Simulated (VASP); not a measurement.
# How the atoms of diamond vibrate

C in the cubic space group Fd3̄m, with a = 3.561 Å. Drawn is one of the zone-centre modes. The arrows give direction and relative size of each atom's displacement. Modes computed with r²SCAN+rVV10 in VASP (14 × 14 × 14 k-points), at the computed lattice constants.

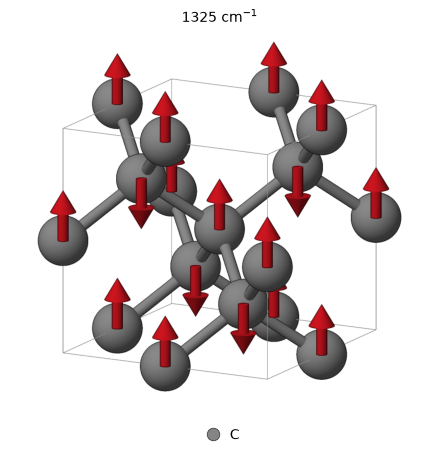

The mode at 1325 cm⁻¹ is threefold, so the motion can also point elsewhere.

Measured cost: 82 s on 2 MPI ranks of Intel Xeon Platinum 8488C (Sapphire Rapids), shared host (VASP, finite displacements, r2SCAN+rVV10, C, 2 atoms, k-mesh 14×14×14, cutoff 520 eV).
